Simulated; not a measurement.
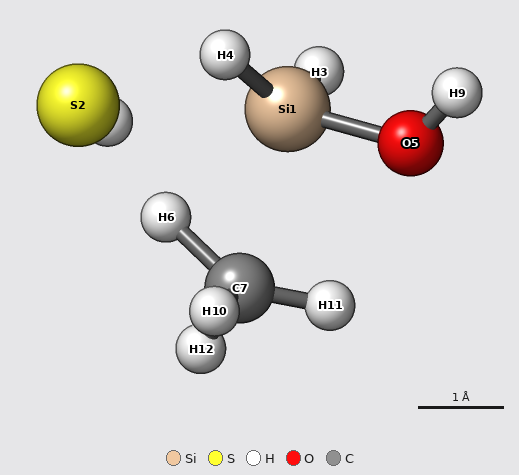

**Figure 1.** The input geometry (ball-and-stick view, seen at a tilt; atoms are numbered from 1 in the order of the input). Bond lengths as drawn: C–H 1.09 to 1.28 Å, H–O 0.95 Å, H–S 1.33 Å, H–Si 1.45 Å and O–Si 1.64 Å.

# Geometry relaxation, with input and output: CH$_{8}$OSSi (part 1 of 2)

CH$_{8}$OSSi, computed with RKS PBE0-D4/def2-SVP.

The input holds or restrains some coordinates. Forces given for the steps count only the free coordinates. Figures and captions count atoms from 1; the log counts them from 0 in places.

**Input file**
```yaml
crystal:
  periodic: [false, false, false]
  atoms:
    - {symbol: Si, position_ang: [-0.440800, -0.658900, 0.543800]}
    - {symbol: S, position_ang: [1.998200, 0.177600, 1.326200]}
    - {symbol: H, position_ang: [0.314000, -1.836400, 0.165000]}
    - {symbol: H, position_ang: [-0.767000, -0.085900, 1.832100]}
    - {symbol: O, position_ang: [-1.887400, -0.899700, -0.196300]}
    - {symbol: H, position_ang: [0.921200, 0.699800, 0.031800]}
    - {symbol: C, position_ang: [0.027000, 0.953800, -0.853600]}
    - {symbol: H, position_ang: [2.725700, -0.555100, 0.494500]}
    - {symbol: H, position_ang: [-2.633300, -1.333300, 0.205100]}
    - {symbol: H, position_ang: [-0.533200, 1.816900, -0.509000]}
    - {symbol: H, position_ang: [-0.585900, 0.411400, -1.570200]}
    - {symbol: H, position_ang: [0.861600, 1.309900, -1.469600]}
basis:
  gaussian: {orbitals: def2-SVP}
hamiltonian: {xc: pbe0, dispersion: d4}
relax: {f_tol: 0.04, max_steps: 150, escape_saddle: false, constraints: [{distance: [0, 6]}, {distance: [1, 5]}, {distance: [0, 1]}, {distance: [5, 6]}]}
```

Machine: 4 threads of Intel Xeon @ 2.50GHz, 180 GiB of memory available, shared host.

Launched with:
```bash
dft run in.yaml --threads 4 --pin off --events-out ev --progress --plain --max-ram 9574MiB
```

**Output**
```
Functional definition: PBE0
  name "PBE0"
  cite "Adamo & Barone, J. Chem. Phys. 110, 6158 (1999) doi:10.1063/1.478522"
  cite "Perdew, Burke & Ernzerhof, Phys. Rev. Lett. 77, 3865 (1996) doi:10.1103/PhysRevLett.77.3865"
  parent pbe
  parameter a = 0.25
  parameter kappa = 0.804
  parameter beta = 0.06672455060314922
  exchange = (1 - a)*pbe_x(kappa = kappa, mu = beta*pi^2/3) + a*exact_x
  correlation = pbe_c(beta = beta)
1089 factors; integrals over basis functions are off by at most 4.0e-4 eV
mean field evaluation 1: about -21900.6587 eV, gradient 5.8e1 eV
mean field evaluation 2: about -21895.1567 eV, gradient 7.8e1 eV
mean field evaluation 4: about -21907.1847 eV, gradient 2.6e0 eV
mean field evaluation 8: about -21907.2108 eV, gradient 1.9e-1 eV
mean field evaluation 16: about -21907.2109 eV, gradient 1.7e-5 eV
mean field -21907.21094924 eV, -805.0751531436 hartree, gradient 1.7e-5 eV, S^2 0.000000; 0 other end points of the search recorded, 0 dependent functions left out
the calculation of the forces begins
reference -21907.21097529 eV, -805.0751541011 hartree; 26, 26 occupied and 78, 78 virtual orbitals, 1089 factors
relax step   1: F+E_penalty+E_count = -21907.42217773 eV  Δ(F+E_penalty+E_count) = +0.000e0 eV  max|allowed force component| = 7.943e-1 eV/Å  Δτ_max = 0.0000 Å  (26 SCF iters, accepted)
  distance Si 0 - C 6 held at 2.184574 Å   reaction = +1.2713e0 eV/Å
  distance S 1 - H 5 held at 1.762979 Å   reaction = -1.6290e-1 eV/Å
  distance Si 0 - S 1 held at 2.694551 Å   reaction = +4.9746e-1 eV/Å
  distance H 5 - C 6 held at 1.283761 Å   reaction = -1.0686e0 eV/Å
these checks for a lower state are left out or cut short: starts, cluster_reference, orbital_swaps, neighbouring_geometries, increment
1089 factors; integrals over basis functions are off by at most 4.8e-4 eV
mean field -21907.28009867 eV, -805.0776943382 hartree, gradient 8.6e-6 eV, S^2 0.000000; 0 other end points of the search recorded, 0 dependent functions left out
[... from here on the field's lines of each further geometry are left out, up to the last ...]
relax step   2: F+E_penalty+E_count = -21907.49167360 eV  Δ(F+E_penalty+E_count) = -6.950e-2 eV  max|allowed force component| = 5.093e-1 eV/Å  Δτ_max = 0.1948 Å  (29 SCF iters, accepted)
relax step   3: F+E_penalty+E_count = -21907.56636863 eV  Δ(F+E_penalty+E_count) = -7.470e-2 eV  max|allowed force component| = 3.512e-1 eV/Å  Δτ_max = 0.1852 Å  (28 SCF iters, accepted)
relax step   4: F+E_penalty+E_count = -21907.61467146 eV  Δ(F+E_penalty+E_count) = -4.830e-2 eV  max|allowed force component| = 2.649e-1 eV/Å  Δτ_max = 0.2000 Å  (28 SCF iters, accepted)
relax step   5: F+E_penalty+E_count = -21907.54396370 eV  Δ(F+E_penalty+E_count) = +7.071e-2 eV  max|allowed force component| = 2.327e0 eV/Å  Δτ_max = 0.1947 Å  (28 SCF iters, rejected (line search))
relax step   6: F+E_penalty+E_count = -21907.63986777 eV  Δ(F+E_penalty+E_count) = -2.520e-2 eV  max|allowed force component| = 1.528e-1 eV/Å  Δτ_max = 0.0973 Å  (25 SCF iters, accepted)
relax step   7: F+E_penalty+E_count = -21907.66370461 eV  Δ(F+E_penalty+E_count) = -2.384e-2 eV  max|allowed force component| = 2.926e-1 eV/Å  Δτ_max = 0.1000 Å  (28 SCF iters, accepted)
relax step   8: F+E_penalty+E_count = -21907.69518464 eV  Δ(F+E_penalty+E_count) = -3.148e-2 eV  max|allowed force component| = 1.831e-1 eV/Å  Δτ_max = 0.1500 Å  (27 SCF iters, accepted)
relax step   9: F+E_penalty+E_count = -21907.67092142 eV  Δ(F+E_penalty+E_count) = +2.426e-2 eV  max|allowed force component| = 4.291e-1 eV/Å  Δτ_max = 0.1037 Å  (28 SCF iters, rejected (line search))
relax step  10: F+E_penalty+E_count = -21907.70100033 eV  Δ(F+E_penalty+E_count) = -5.816e-3 eV  max|allowed force component| = 1.612e-1 eV/Å  Δτ_max = 0.0506 Å  (25 SCF iters, accepted)
relax step  11: F+E_penalty+E_count = -21907.70576187 eV  Δ(F+E_penalty+E_count) = -4.762e-3 eV  max|allowed force component| = 5.546e-2 eV/Å  Δτ_max = 0.1000 Å  (26 SCF iters, accepted)
relax step  12: F+E_penalty+E_count = -21907.70734147 eV  Δ(F+E_penalty+E_count) = -1.580e-3 eV  max|allowed force component| = 4.270e-2 eV/Å  Δτ_max = 0.0362 Å  (24 SCF iters, accepted)
the calculation of the forces begins
reference -21907.49679826 eV, -805.0856579015 hartree; 26, 26 occupied and 78, 78 virtual orbitals, 1089 factors
relax step  13: F+E_penalty+E_count = -21907.70818400 eV  Δ(F+E_penalty+E_count) = -8.425e-4 eV  max|allowed force component| = 2.793e-2 eV/Å  Δτ_max = 0.0171 Å  (26 SCF iters, accepted)
  distance Si 0 - C 6 held at 2.184574 Å   reaction = +7.6849e-1 eV/Å
  distance S 1 - H 5 held at 1.762979 Å   reaction = -1.4879e-1 eV/Å
  distance Si 0 - S 1 held at 2.694551 Å   reaction = +2.0218e-1 eV/Å
  distance H 5 - C 6 held at 1.283761 Å   reaction = -1.0408e0 eV/Å
1089 factors; integrals over basis functions are off by at most 9.3e-4 eV
mean field evaluation 96: about -21907.2037 eV, gradient 1.1e1 eV
```

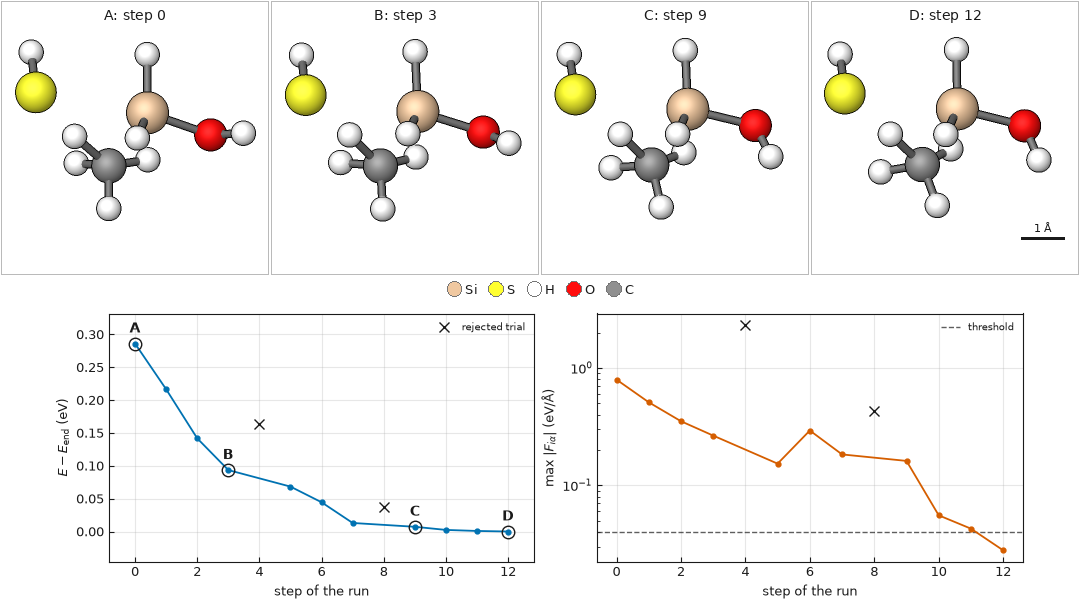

**Figure 2.** Frames of the restrained relaxation (ball-and-stick view, seen at a tilt) above the curves, on which the letters mark them (the first geometry is step 0 here and step 1 in the log).

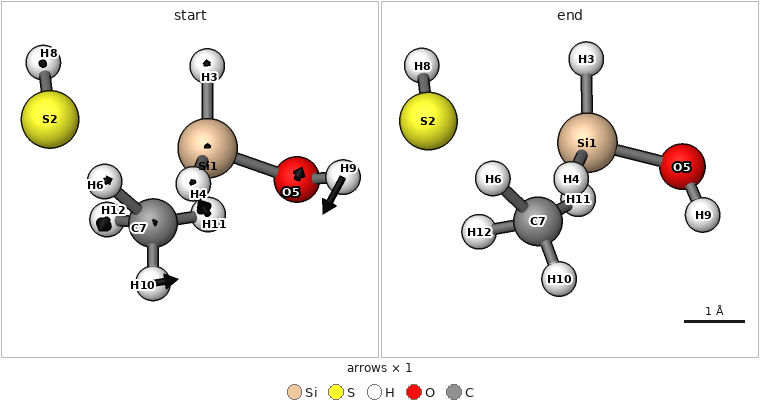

**Figure 3.** Before (left) and after (right) the restrained relaxation, at one scale (ball-and-stick view, seen at a tilt). The black arrows give the displacements, at true length. H9 moves most after the best rigid fit: 0.72 Å. Largest moves by element: H 0.72 Å, O 0.25 Å, Si 0.09 Å, C 0.09 Å, S 0.06 Å. Among the contacts that change: Si1–H4 1.447 → 1.481 Å, Si1–O5 1.643 → 1.675 Å, S2–H8 1.326 → 1.352 Å, Si1–H3 1.449 → 1.473 Å. Among the angles that change: H6–C7–H11 138.4° → 126.1°, H6–C7–H10 107.3° → 118.1°, Si1–O5–H9 124.5° → 116.7°. Over 12 geometry steps the energy falls by 0.286 eV. The largest force component goes from 0.79 to 0.028 eV/Å. The line search rejected the trial steps at points 4, 8 (counted from 0) and went back. (Atoms are counted from 1 in the order of the input.)

```
mean field -21907.49677278 eV, -805.0856569650 hartree, gradient 6.5e-5 eV, S^2 0.000000; 1 other end points of the search recorded, 0 dependent functions left out
the calculation of the forces begins
reference -21907.49679826 eV, -805.0856579015 hartree; 26, 26 occupied and 78, 78 virtual orbitals, 1089 factors
Total energy: -21907.70820948 eV, -805.0934271206 hartree
Atom 0 at    -0.390764    -0.743094     0.537975 Å, force     0.288330     0.665503    -0.431695 eV/Å
Atom 1 at     2.019549     0.203146     1.283378 Å, force    -0.081581    -0.116222     0.035550 eV/Å
Atom 2 at     0.386054    -1.929545     0.141216 Å, force     0.007470     0.000282     0.011086 eV/Å
Atom 3 at    -0.695901    -0.161247     1.865658 Å, force     0.006876    -0.006442     0.001025 eV/Å
Atom 4 at    -1.881004    -1.135430    -0.117380 Å, force    -0.016047     0.014990    -0.005913 eV/Å
Atom 5 at     0.821985     0.587478     0.047974 Å, force     0.592330    -0.224463     0.617740 eV/Å
Atom 6 at    -0.031519     0.897026    -0.859636 Å, force    -0.825367    -0.314333    -0.243965 eV/Å
Atom 7 at     2.744360    -0.499210     0.383949 Å, force    -0.006021     0.005658     0.005458 eV/Å
Atom 8 at    -2.634218    -0.614305     0.179637 Å, force     0.027933    -0.016495    -0.004205 eV/Å
Atom 9 at    -0.871716     1.549165    -0.579995 Å, force     0.023003    -0.012004    -0.015805 eV/Å
Atom 10 at    -0.281912     0.296522    -1.746444 Å, force     0.001104     0.005467     0.021402 eV/Å
Atom 11 at     0.815186     1.549595    -1.136532 Å, force    -0.018029    -0.001942     0.009324 eV/Å
Dipole moment:    -0.570264     0.171659    -0.412902 e Å
```

**Trajectory as extended XYZ (Å, eV, eV/Å), 13 frames, from step=1 to step=13**
```
12
Properties=species:S:1:pos:R:3:forces:R:3 step=1 energy=-21907.42218
Si   -0.4408   -0.6589    0.5438    1.1651   1.1985  -0.9920
S     1.9982    0.1776    1.3262   -0.4022   0.5576   0.4919
H     0.3140   -1.8364    0.1650    0.4389  -0.4895   0.0181
H    -0.7670   -0.0859    1.8321   -0.0035   0.1985   0.6889
O    -1.8874   -0.8997   -0.1963   -0.7339   0.0476  -0.7943
H     0.9212    0.6998    0.0318    0.4513  -0.6784   0.7378
C     0.0270    0.9538   -0.8536   -0.7695  -0.3423   0.0099
H     2.7257   -0.5551    0.4945    0.3402  -0.4162  -0.4747
H    -2.6333   -1.3333    0.2051   -0.2938  -0.1129   0.3178
H    -0.5332    1.8169   -0.5090   -0.2761   0.3833   0.1512
H    -0.5859    0.4114   -1.5702   -0.3069  -0.3233  -0.2804
H     0.8616    1.3099   -1.4696    0.3905  -0.0230   0.1259
12
Properties=species:S:1:pos:R:3:forces:R:3 step=2 energy=-21907.49167
Si   -0.3913   -0.6810    0.4859    0.1048   1.2852  -0.0623
S     1.9713    0.2846    1.3498    0.1450  -0.4454  -0.5106
H     0.3867   -1.8786    0.1337    0.2186  -0.0147  -0.0426
H    -0.6494   -0.1138    1.8210   -0.2139  -0.1339   0.1338
O    -1.8912   -0.9300   -0.1821   -0.4832  -0.2259  -0.4728
H     0.8476    0.6530    0.0422    0.7300  -0.3024   0.8321
C     0.0143    0.9753   -0.8795   -0.8397  -0.5091  -0.6232
H     2.5512   -0.6349    0.5280    0.1371   0.3255   0.2290
H    -2.6397   -1.2975    0.2997    0.2461   0.1681   0.0784
H    -0.5609    1.8459   -0.5409   -0.0053  -0.0299   0.1410
H    -0.5676    0.4529   -1.6600    0.0293  -0.0256   0.0929
H     0.9291    1.3241   -1.3981   -0.0688  -0.0919   0.2043
```

The PBE0-D4/def2-SVP run behind this (12 atoms in its input) took 2.2 min on 4 threads of Intel Xeon at 2.5 GHz. The machine was shared with other jobs. The program was a development build.
